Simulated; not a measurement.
# Al2O3: a line through an energy map

Aim: follow the energy of Al₂O₃ (P-6m2, No. 187; 5 atoms in the cell) along one coordinate, amplitude of mode 1 (21i cm⁻¹), with the other held at amplitude of mode 2 (21i cm⁻¹) = −0.234 Å.

Computed with an electronic-structure code (DFT PBE+D3(BJ), scalar-relativistic, plane waves, PAW, unless a step's input says otherwise).

1 further run of the same task is left out (set aside as unsound or not needed).

**1. The system as given**

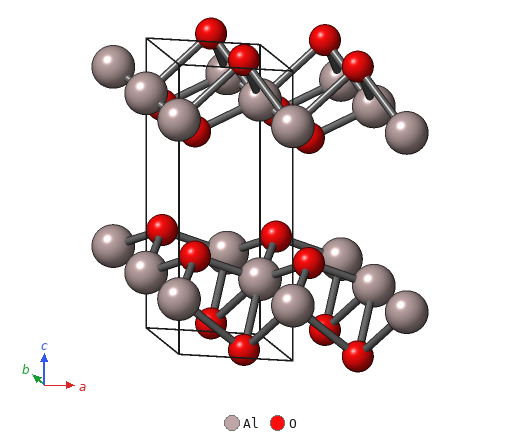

The starting structure, seen slightly off an axis (aluminium light grey, oxygen red). 2×2×1 cells are drawn. Atoms on the faces are drawn again on the opposite ones.

Coordinates:

```cif
data_structure
_symmetry_space_group_name_H-M 'P 1'
_symmetry_Int_Tables_number 1
_cell_length_a 2.8672
_cell_length_b 2.8672
_cell_length_c 7.2958
_cell_angle_alpha 90.000
_cell_angle_beta 90.000
_cell_angle_gamma 120.000
_cell_volume 51.94
loop_
_atom_site_label
_atom_site_type_symbol
_atom_site_fract_x
_atom_site_fract_y
_atom_site_fract_z
_atom_site_occupancy
Al1 Al 0.00000 0.00000 0.19076 1
Al2 Al 0.00000 0.00000 0.80924 1
O1 O 0.33333 0.66667 0.28412 1
O2 O 0.66667 0.33333 0.00000 1
O3 O 0.33333 0.66667 0.71588 1
```

It goes back to an entry of the Materials Project, which need not be the stable form.

This cell was relaxed beforehand with the same method: volume 10.39 Å³/atom, gap on the mesh 4.58 eV.

**2. What is varied**

The energy is mapped over two normal modes frozen in (zone-centre modes of the cell shown).

The axes are (1) amplitude of mode 1 (21i cm⁻¹), largest displacement: 9 values from −0.234 Å; (2) amplitude of mode 2 (21i cm⁻¹), largest displacement: 9 values from −0.234 Å.

Nothing else is relaxed (the cell and all other modes fixed). Energies count from the relaxed high-symmetry cell. Points are written as (first, second).

The modes come from a phonon run on the reference cell, made beforehand.

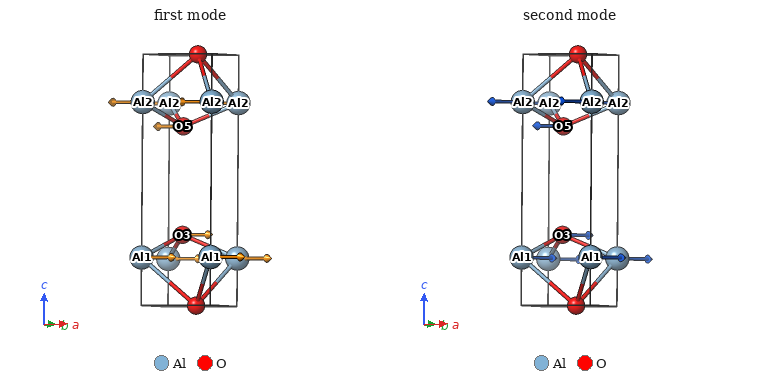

The reference structure; its two panels give the patterns of the first and the second mode as arrows.

Displacement patterns for an amplitude of 1 (Å):

| atom | x1 | y1 | z1 | x2 | y2 | z2 |
| --- | --- | --- | --- | --- | --- | --- |
| Al1 | 1.000 | 0.000 | 0.000 | 0.000 | 1.000 | 0.000 |
| Al2 | -1.000 | 0.000 | 0.000 | 0.000 | -1.000 | 0.000 |
| O3 | 0.916 | 0.000 | 0.000 | 0.000 | 0.916 | 0.000 |
| O4 | 0.000 | 0.000 | 0.000 | 0.000 | 0.000 | 0.000 |
| O5 | -0.916 | 0.000 | 0.000 | 0.000 | -0.916 | 0.000 |

**3. Grid point (−0.234 Å, −0.234 Å)**

Contents of input.yaml:

```yaml
crystal:
  lattice:
    - [2.8672459762, 0.0, 0.0]
    - [-1.4336229881, 2.4831078543, 0.0]
    - [0.0, 0.0, 7.295768275]
  atoms:
    - { symbol: Al, position: [-0.1287297867, -0.0942367443, 0.1907631348] }
    - { symbol: Al, position: [0.1287297867, 0.0942367443, 0.8092368652] }
    - { symbol: O, position: [0.2154591466, 0.5803767731, 0.2841164479] }
    - { symbol: O, position: [0.6666666667, 0.3333333333, 0.0] }
    - { symbol: O, position: [0.4512075201, 0.7529565603, 0.7158835521] }
basis:
  ecutwfc: 520.0
kpoints:
  mp_grid: { grid: [9, 9, 4] }
hamiltonian:
  xc: pbe
  dispersion: d3bj
scf:
  occupations: { method: gaussian, width: 0.05 }
output:
  forces: true
  stress: true
  eigenvalues: true
```

On the command line:

```console
dft run input.yaml --threads 1 --pin off --max-ram 2048MiB --backend cpu --events-out ev --progress --plain --runs-dir out
```

The program printed, shortened:

```text
Warning: RAYON_NUM_THREADS=1 ignored (pool sized by the plan → 1); use --threads N
[...]
Pseudopotentials: kind: paw
Pseudopotential: Al, paw, valence charge 3, recommended cutoff 420 eV (normal), Al.paw
Pseudopotential: O, paw, valence charge 6, recommended cutoff 420 eV (normal), O.paw
Functional definition: PBE
[...]
Crystal: 5 atoms, lattice volume = 51.944 Å³
Basis set: ecut = 520 eV, 1419 PW (Γ), exchange–correlation on 48×48×120 points (8 copies of the dense FFT grid, shifted against one another)
Bands: 17, of which v1, the nominal top of the filled ones, is band 12 counted from 1 (11 counted from 0)
Symmetry: 1 space group operations
Space group: P1 (ITA 1), of the structure as read, at distance tolerance 3.7e-5 Å
k-points: 163 of 324 (time reversal used)
[...]
SCF iter   1: F=—  HF=-2784.729620 eV  |F-HF|=—  |Δ(HF+E_count)|=         —  Δρ=3.08e-3  dr2=6.86e-3  ethr=1.77e-3  ⟨swp⟩=6.4  Hψ=17169  notcnv=0
[...]
SCF iter   7: F=-2784.729401 eV  HF=-2784.729401 eV  |F-HF|=2.02e-9  |Δ(HF+E_count)|=   1.71e-7  Δρ=6.85e-6  dr2=1.22e-8  ethr=4.17e-10  ⟨swp⟩=6.0  Hψ=12873  notcnv=0
[...]
SCF converged after 7 iterations
Free energy (F): -2784.729401 eV
[...]
E sigma→0 (E₀):  -2784.729401 eV
Fermi energy:    7.373465 eV
[...]
--- Forces (eV/Å), atoms counted from 1 ---
  atom   1  Al     0.05909991     0.11389557     0.03281901
  atom   2  Al    -0.18588674    -0.12322510    -0.22858463
  atom   3  O      0.10158257    -0.01575521     0.16956234
  atom   4  O     -0.10408839     0.01191484     0.13676381
  atom   5  O      0.12929100     0.01317320    -0.11058429
[...]
--- Stress (GPa, compression-positive) ---
        2.777215       1.210505       1.298369
        1.210510       2.591141       1.254574
        1.298365       1.254593       2.272987
  P = ⅓ Tr σ = 2.5471 GPa (25.471 kbar)
--- Band table (eV; the first three rows and the last of 163) ---
  k-point 0: bands = ["-13.9531", "-12.8027", "-11.7107", "-0.1759", "2.4175", "3.3374", "3.4034", "3.6833", "3.6990", "4.3103", "4.3199", "4.9766", "9.6632", "12.7841", "13.2884", "16.8713"]
[...]
```

Wall time 15 s (1 thread of Arm Neoverse V2, shared host); peak memory 0.46 GiB.

That is 22.2 meV from the zero.

**4. Point (−0.175 Å, −0.234 Å)**

Contents of input.yaml:

```yaml
crystal:
  lattice:
    - [2.8672459762, 0.0, 0.0]
    - [-1.4336229881, 2.4831078543, 0.0]
    - [0.0, 0.0, 7.295768275]
  atoms:
    - { symbol: Al, position: [-0.1083269331, -0.0942367443, 0.1907631348] }
    - { symbol: Al, position: [0.1083269331, 0.0942367443, 0.8092368652] }
    - { symbol: O, position: [0.2341414566, 0.5803767731, 0.2841164479] }
    - { symbol: O, position: [0.6666666667, 0.3333333333, 0.0] }
    - { symbol: O, position: [0.4325252101, 0.7529565603, 0.7158835521] }
basis:
  ecutwfc: 520.0
kpoints:
  mp_grid: { grid: [9, 9, 4] }
hamiltonian:
  xc: pbe
  dispersion: d3bj
scf:
  occupations: { method: gaussian, width: 0.05 }
output:
  forces: true
  stress: true
  eigenvalues: true
```

On the command line:

```console
dft run input.yaml --threads 1 --pin off --max-ram 2048MiB --backend cpu --events-out ev --progress --plain --runs-dir out
```

The program printed:

```text
Warning: RAYON_NUM_THREADS=1 ignored (pool sized by the plan → 1); use --threads N
Engine: dft, aarch64-unknown-linux-gnu
Pseudopotentials: kind: paw
Pseudopotential: Al, paw, valence charge 3, recommended cutoff 420 eV (normal), Al.paw
Pseudopotential: O, paw, valence charge 6, recommended cutoff 420 eV (normal), O.paw
Functional definition: PBE
  parameter kappa = 0.804
  parameter beta = 0.06672455060314922
  exchange = pbe_x(kappa = kappa, mu = beta*pi^2/3)
  correlation = pbe_c(beta = beta)
Crystal: 5 atoms, lattice volume = 51.944 Å³
Basis set: ecut = 520 eV, 1419 PW (Γ), exchange–correlation on 48×48×120 points (8 copies of the dense FFT grid, shifted against one another)
Bands: 17, of which v1, the nominal top of the filled ones, is band 12 counted from 1 (11 counted from 0)
Symmetry: 1 space group operations
Space group: P1 (ITA 1), of the structure as read, at distance tolerance 3.7e-5 Å
k-points: 163 of 324 (time reversal used)
Non-local potential: Al, projectors of the file, l = 0: 2, l = 1: 2, l = 2: 1
Non-local potential: O, projectors of the file, l = 0: 2, l = 1: 2, l = 2: 1
PAW form: soft (Blöchl's): semilocal exchange-correlation on the pseudo side does not see the compensation charge
PAW one-centre angular grid: Al, 110 points (default); XC on 64 Gauss nodes
PAW one-centre angular grid: O, 110 points (default); XC on 64 Gauss nodes
Initial density: superposition of atomic densities (neutral atoms: chi_scale 0, normalization atom), corrected by the library's trained network
Initial wavefunctions: pseudopotential atomic-orbital guess
Functional: x = pbe(κ = 0.804, μ = 0.2195149727645171), c = pbe(β = 0.06672455060314922)
SCF iter   1: F=—  HF=-2784.739677 eV  |F-HF|=—  |Δ(HF+E_count)|=         —  Δρ=3.12e-3  dr2=7.58e-3  ethr=1.77e-3  ⟨swp⟩=6.4  Hψ=17134  notcnv=0
preconditioner: auto → none  [insulator: Δε(μ)=4.623 eV  Ē_g=16.281 eV  σ=0.050 eV  W_gap=1.00  n_scr=4 (ndim 8)  ℏωp=25.2 eV  f_vac=0.096  D(μ)=0.00/eV (n_scr^D=0)  ε∞_Penn≈3.4]
SCF iter   2: F=—  HF=-2784.739941 eV  |F-HF|=—  |Δ(HF+E_count)|=   2.64e-4  Δρ=2.94e-3  dr2=4.05e-3  ethr=3.16e-5  ⟨swp⟩=2.2  Hψ=6500  notcnv=0  defer=163
SCF iter   3: F=—  HF=-2784.739096 eV  |F-HF|=—  |Δ(HF+E_count)|=   8.45e-4  Δρ=1.01e-3  dr2=2.11e-4  ethr=1.69e-5  ⟨swp⟩=2.3  Hψ=4393  notcnv=0
automatic band count: iteration 3 solves 16 bands in place of 17: the levels show a gap, and the empty bands left out lie too high to hold charge; the band table lists the bands solved (type scf.n_extra_bands for more)
SCF iter   4: F=—  HF=-2784.739221 eV  |F-HF|=—  |Δ(HF+E_count)|=   1.25e-4  Δρ=3.55e-4  dr2=2.72e-5  ethr=8.80e-7  ⟨swp⟩=2.1  Hψ=4148  notcnv=0
SCF iter   5: F=—  HF=-2784.739261 eV  |F-HF|=—  |Δ(HF+E_count)|=   3.95e-5  Δρ=7.98e-5  dr2=1.25e-6  ethr=1.13e-7  ⟨swp⟩=2.0  Hψ=4444  notcnv=0
SCF iter   6: F=—  HF=-2784.739262 eV  |F-HF|=—  |Δ(HF+E_count)|=   9.95e-7  Δρ=2.92e-5  dr2=1.59e-7  ethr=5.20e-9  ⟨swp⟩=2.0  Hψ=4077  notcnv=0
SCF iter   7: F=-2784.739262 eV  HF=-2784.739262 eV  |F-HF|=4.97e-9  |Δ(HF+E_count)|=   1.81e-7  Δρ=5.22e-6  dr2=5.30e-9  ethr=4.17e-10  ⟨swp⟩=6.0  Hψ=12643  notcnv=0
SCF 1 converged in 7 iterations: F = -2784.739262 eV  dr2 = 5.30e-9
SCF converged after 7 iterations
Free energy (F): -2784.739262 eV
Harris-Foulkes:  -2784.739262 eV  (|F-HF|=4.97e-9)
Internal energy: -2784.739262 eV  (E = F + TS)
E sigma→0 (E₀):  -2784.739262 eV
Fermi energy:    7.376651 eV
--- Per-component energies (eV) ---
  E_band       = -30.820470
  E_kinetic    = 587.633392
  E_local      = -1357.760888  (includes V_loc(G=0)·N_el)
  E_nonlocal   = 163.284365
  E_hartree    = 519.695943
  E_xc         = -305.649569
  E_vxc        = -346.830873  (∫ρ·V_xc dr)
  E_paw        = -1410.812083  (= ΣΔE_a)
  E_vpaw       = -116.541465  (= ΣTr[D̂ρ^β])
  E_aug_tail   = 0.002371  (compensation charges beyond the density's cutoff)
  E_ewald      = -980.161206
  E_disp       = -0.971587  (pairwise vdW)
  E_smearing   = -0.000000  (= −TS)
  E_closure    = 0.000000  (closes the sum)
  Σ components = -2784.739262   (vs F -2784.739262, Δ=0.00e0)
--- Forces (eV/Å), atoms counted from 1 ---
  atom   1  Al     0.02676374     0.10272592     0.05927127
  atom   2  Al    -0.11374174    -0.08133780    -0.12621087
  atom   3  O      0.07907498    -0.03855789     0.12038699
  atom   4  O     -0.08924961     0.03111097     0.04652835
  atom   5  O      0.09714955    -0.01393890    -0.09998321
  max |Σ_I F_I| component: 7.46e-6 eV/Å
--- Stress (GPa, compression-positive) ---
        1.913436       0.907362       0.825179
        0.907366       2.363515       1.081895
        0.825174       1.081917       1.687188
  P = ⅓ Tr σ = 1.9880 GPa (19.880 kbar)
--- Band table (eV; the first three rows and the last of 163) ---
  k-point 0: bands = ["-13.9431", "-12.7973", "-11.7049", "-0.1561", "2.4201", "3.3557", "3.4035", "3.6886", "3.6959", "4.3171", "4.3204", "4.9789", "9.6671", "12.7591", "13.3277", "16.8748"]
  k-point 1: bands = ["-13.9335", "-12.8275", "-11.6808", "-0.2501", "2.7155", "3.3598", "3.4021", "3.6868", "3.6910", "4.3186", "4.3214", "4.6866", "9.9040", "12.4929", "13.3565", "17.0211"]
  k-point 2: bands = ["-13.9235", "-12.8570", "-11.6578", "-0.3346", "3.1054", "3.3645", "3.3913", "3.6809", "3.6933", "4.2952", "4.3222", "4.3282", "10.1706", "12.2096", "13.3736", "17.1432"]
  k-point 162: bands = ["-12.4389", "-11.8202", "-11.3771", "-0.6853", "-0.4905", "0.7473", "1.9898", "2.2447", "2.8410", "3.4430", "4.1349", "4.7023", "13.0941", "13.8729", "15.2523", "15.9568"]
```

It took 15 s on 1 thread of Arm Neoverse V2, shared host; peak memory 0.46 GiB.

On the map this point reads 12.4 meV.

**5. Point (−0.117 Å, −0.234 Å)**

Contents of input.yaml:

```yaml
crystal:
  lattice:
    - [2.8672459762, 0.0, 0.0]
    - [-1.4336229881, 2.4831078543, 0.0]
    - [0.0, 0.0, 7.295768275]
  atoms:
    - { symbol: Al, position: [-0.0879240794, -0.0942367443, 0.1907631348] }
    - { symbol: Al, position: [0.0879240794, 0.0942367443, 0.8092368652] }
    - { symbol: O, position: [0.2528237666, 0.5803767731, 0.2841164479] }
    - { symbol: O, position: [0.6666666667, 0.3333333333, 0.0] }
    - { symbol: O, position: [0.4138429001, 0.7529565603, 0.7158835521] }
basis:
  ecutwfc: 520.0
kpoints:
  mp_grid: { grid: [9, 9, 4] }
hamiltonian:
  xc: pbe
  dispersion: d3bj
scf:
  occupations: { method: gaussian, width: 0.05 }
output:
  forces: true
  stress: true
  eigenvalues: true
```

On the command line:

```console
dft run input.yaml --threads 1 --pin off --max-ram 2048MiB --backend cpu --events-out ev --progress --plain --runs-dir out
```

The program printed, shortened:

```text
Warning: RAYON_NUM_THREADS=1 ignored (pool sized by the plan → 1); use --threads N
[...]
Pseudopotentials: kind: paw
Pseudopotential: Al, paw, valence charge 3, recommended cutoff 420 eV (normal), Al.paw
Pseudopotential: O, paw, valence charge 6, recommended cutoff 420 eV (normal), O.paw
Functional definition: PBE
[...]
Crystal: 5 atoms, lattice volume = 51.944 Å³
Basis set: ecut = 520 eV, 1419 PW (Γ), exchange–correlation on 48×48×120 points (8 copies of the dense FFT grid, shifted against one another)
Bands: 17, of which v1, the nominal top of the filled ones, is band 12 counted from 1 (11 counted from 0)
Symmetry: 1 space group operations
Space group: P1 (ITA 1), of the structure as read, at distance tolerance 3.7e-5 Å
k-points: 163 of 324 (time reversal used)
[...]
SCF iter   1: F=—  HF=-2784.745219 eV  |F-HF|=—  |Δ(HF+E_count)|=         —  Δρ=3.15e-3  dr2=8.18e-3  ethr=1.77e-3  ⟨swp⟩=6.3  Hψ=17152  notcnv=0
[...]
SCF converged after 7 iterations
Free energy (F): -2784.744569 eV
[...]
E sigma→0 (E₀):  -2784.744569 eV
Fermi energy:    7.379315 eV
[...]
--- Forces (eV/Å), atoms counted from 1 ---
  atom   1  Al     0.00914507     0.09410843     0.08105930
  atom   2  Al    -0.06318910    -0.05191223    -0.05680023
  atom   3  O      0.05407184    -0.05511608     0.08495838
  atom   4  O     -0.06492537     0.04658859    -0.01680030
  atom   5  O      0.06489472    -0.03366752    -0.09241304
[...]
--- Stress (GPa, compression-positive) ---
        1.267056       0.604635       0.475957
        0.604637       2.206803       0.959372
        0.475953       0.959394       1.299768
  P = ⅓ Tr σ = 1.5912 GPa (15.912 kbar)
--- Band table (eV; the first three rows and the last of 163) ---
  k-point 0: bands = ["-13.9359", "-12.7934", "-11.7007", "-0.1414", "2.4218", "3.3672", "3.4055", "3.6906", "3.6954", "4.3208", "4.3222", "4.9807", "9.6698", "12.7409", "13.3563", "16.8777"]
[...]
```

It took 16 s on 1 thread of Arm Neoverse V2, shared host; peak memory 0.46 GiB.

On the map this point reads 7.1 meV.

**6. Grid point (−0.059 Å, −0.234 Å)**

Contents of input.yaml:

```yaml
crystal:
  lattice:
    - [2.8672459762, 0.0, 0.0]
    - [-1.4336229881, 2.4831078543, 0.0]
    - [0.0, 0.0, 7.295768275]
  atoms:
    - { symbol: Al, position: [-0.0675212258, -0.0942367443, 0.1907631348] }
    - { symbol: Al, position: [0.0675212258, 0.0942367443, 0.8092368652] }
    - { symbol: O, position: [0.2715060765, 0.5803767731, 0.2841164479] }
    - { symbol: O, position: [0.6666666667, 0.3333333333, 0.0] }
    - { symbol: O, position: [0.3951605901, 0.7529565603, 0.7158835521] }
basis:
  ecutwfc: 520.0
kpoints:
  mp_grid: { grid: [9, 9, 4] }
hamiltonian:
  xc: pbe
  dispersion: d3bj
scf:
  occupations: { method: gaussian, width: 0.05 }
output:
  forces: true
  stress: true
  eigenvalues: true
```

On the command line:

```console
dft run input.yaml --threads 1 --pin off --max-ram 2048MiB --backend cpu --events-out ev --progress --plain --runs-dir out
```

The program printed, shortened:

```text
Warning: RAYON_NUM_THREADS=1 ignored (pool sized by the plan → 1); use --threads N
[...]
Pseudopotentials: kind: paw
Pseudopotential: Al, paw, valence charge 3, recommended cutoff 420 eV (normal), Al.paw
Pseudopotential: O, paw, valence charge 6, recommended cutoff 420 eV (normal), O.paw
Functional definition: PBE
[...]
Crystal: 5 atoms, lattice volume = 51.944 Å³
Basis set: ecut = 520 eV, 1419 PW (Γ), exchange–correlation on 48×48×120 points (8 copies of the dense FFT grid, shifted against one another)
Bands: 17, of which v1, the nominal top of the filled ones, is band 12 counted from 1 (11 counted from 0)
Symmetry: 1 space group operations
Space group: P1 (ITA 1), of the structure as read, at distance tolerance 3.7e-5 Å
k-points: 163 of 324 (time reversal used)
[...]
SCF iter   1: F=—  HF=-2784.747758 eV  |F-HF|=—  |Δ(HF+E_count)|=         —  Δρ=3.18e-3  dr2=8.54e-3  ethr=1.77e-3  ⟨swp⟩=6.3  Hψ=17108  notcnv=0
[...]
SCF converged after 7 iterations
Free energy (F): -2784.747036 eV
[...]
E sigma→0 (E₀):  -2784.747036 eV
Fermi energy:    7.381629 eV
[...]
--- Forces (eV/Å), atoms counted from 1 ---
  atom   1  Al     0.00189535     0.08867085     0.09533862
  atom   2  Al    -0.02772159    -0.03444802    -0.01666270
  atom   3  O      0.02743858    -0.06516152     0.06358548
  atom   4  O     -0.03410812     0.05659084    -0.05438411
  atom   5  O      0.03249427    -0.04565061    -0.08786982
[...]
--- Stress (GPa, compression-positive) ---
        0.867153       0.302234       0.215049
        0.302234       2.115252       0.886100
        0.215046       0.886122       1.080096
  P = ⅓ Tr σ = 1.3542 GPa (13.542 kbar)
--- Band table (eV; the first three rows and the last of 163) ---
  k-point 0: bands = ["-13.9315", "-12.7910", "-11.6982", "-0.1325", "2.4228", "3.3725", "3.4085", "3.6900", "3.6969", "4.3215", "4.3248", "4.9819", "9.6715", "12.7299", "13.3736", "16.8796"]
[...]
```

It took 15 s on 1 thread of Arm Neoverse V2, shared host; peak memory 0.45 GiB.

Energy on the map's scale: 4.6 meV.

**7. The run at (0.000 Å, −0.234 Å)**

Contents of input.yaml:

```yaml
crystal:
  lattice:
    - [2.8672459762, 0.0, 0.0]
    - [-1.4336229881, 2.4831078543, 0.0]
    - [0.0, 0.0, 7.295768275]
  atoms:
    - { symbol: Al, position: [-0.0471183722, -0.0942367443, 0.1907631348] }
    - { symbol: Al, position: [0.0471183722, 0.0942367443, 0.8092368652] }
    - { symbol: O, position: [0.2901883865, 0.5803767731, 0.2841164479] }
    - { symbol: O, position: [0.6666666667, 0.3333333333, 0.0] }
    - { symbol: O, position: [0.3764782801, 0.7529565603, 0.7158835521] }
basis:
  ecutwfc: 520.0
kpoints:
  mp_grid: { grid: [9, 9, 4] }
hamiltonian:
  xc: pbe
  dispersion: d3bj
scf:
  occupations: { method: gaussian, width: 0.05 }
output:
  forces: true
  stress: true
  eigenvalues: true
  write_density: true
  write_potential: true
  elf: true
  volumetric_format: npy
```

On the command line:

```console
dft run input.yaml --threads 1 --pin off --max-ram 2048MiB --backend cpu --events-out ev --progress --plain --runs-dir out
```

The program printed, shortened:

```text
Warning: RAYON_NUM_THREADS=1 ignored (pool sized by the plan → 1); use --threads N
[...]
Pseudopotentials: kind: paw
Pseudopotential: Al, paw, valence charge 3, recommended cutoff 420 eV (normal), Al.paw
Pseudopotential: O, paw, valence charge 6, recommended cutoff 420 eV (normal), O.paw
Functional definition: PBE
[...]
Crystal: 5 atoms, lattice volume = 51.944 Å³
Basis set: ecut = 520 eV, 1419 PW (Γ), exchange–correlation on 48×48×120 points (8 copies of the dense FFT grid, shifted against one another)
Bands: 17, of which v1, the nominal top of the filled ones, is band 12 counted from 1 (11 counted from 0)
Symmetry: 2 space group operations
Space group: Cm (ITA 8), of the structure as read, at distance tolerance 3.7e-5 Å
k-points: 95 of 324 (time reversal used)
[...]
SCF iter   1: F=—  HF=-2784.748535 eV  |F-HF|=—  |Δ(HF+E_count)|=         —  Δρ=3.19e-3  dr2=8.63e-3  ethr=1.77e-3  ⟨swp⟩=6.3  Hψ=9992  notcnv=0
[...]
SCF converged after 7 iterations
Free energy (F): -2784.747736 eV
[...]
E sigma→0 (E₀):  -2784.747736 eV
Fermi energy:    7.382425 eV
[...]
--- Forces (eV/Å), atoms counted from 1 ---
  atom   1  Al     0.00000000     0.08681301     0.10030318
  atom   2  Al     0.00000000    -0.02865813    -0.00353719
  atom   3  O      0.00000000    -0.06852942     0.05644074
  atom   4  O      0.00000000     0.06004460    -0.06683984
  atom   5  O      0.00000000    -0.04966889    -0.08635885
[...]
--- Stress (GPa, compression-positive) ---
        0.731803       0.000000       0.000000
        0.000000       2.085155       0.861708
        0.000000       0.861730       1.009030
  P = ⅓ Tr σ = 1.2753 GPa (12.753 kbar)
--- Band table (eV; the first three rows and the last of 95) ---
  k-point 0: bands = ["-13.9301", "-12.7902", "-11.6973", "-0.1295", "2.4231", "3.3739", "3.4099", "3.6896", "3.6975", "4.3218", "4.3257", "4.9823", "9.6720", "12.7262", "13.3794", "16.8802", "18.5308"]
[...]
```

It took 13 s on 1 thread of Arm Neoverse V2, shared host; peak memory 0.38 GiB.

Axes a, b and c in the maps are those of this run's conventional cell (a, b, c = 4.966, 2.867, 7.296 Å).

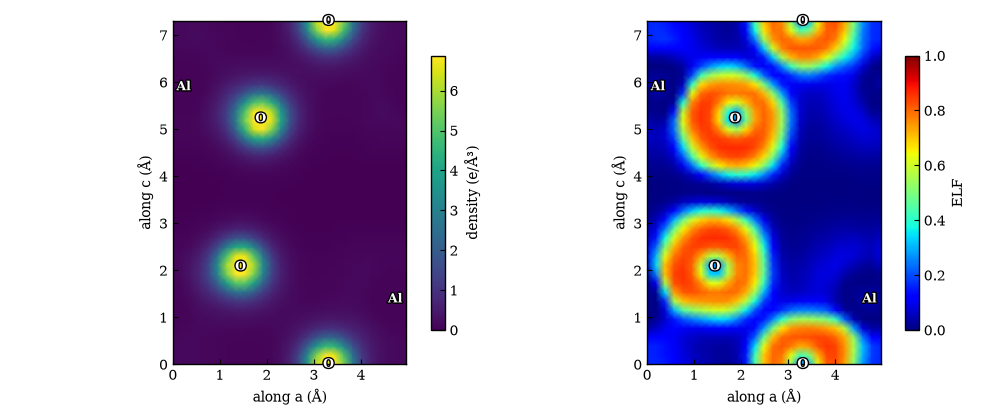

Density (left) and ELF (right) in a lattice plane of the grid's cell (edges 4.97 and 7.30 Å, at 0.000 of the third edge), which holds Al and O. Only atoms in the plane are labelled; the density scale stops at 6.88 e/Å³. Both are smooth fields of the valence electrons: close to the nuclei they are not physical.

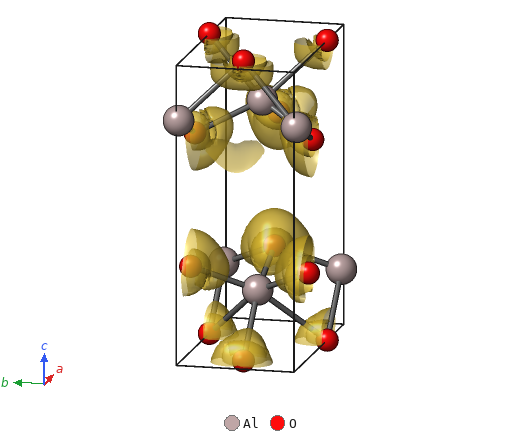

Surface of ELF = 0.80, drawn in one cell.

Outside the cores ELF peaks at 0.86 beside O, off the lines to its neighbours, 0.6 Å from O; 0.86 on the O–Al line, 0.7 Å from O; 0.86 in the shell around O, 0.6 Å from O.

On the map this point reads 3.9 meV.

(Continued in part 2 of 2.)
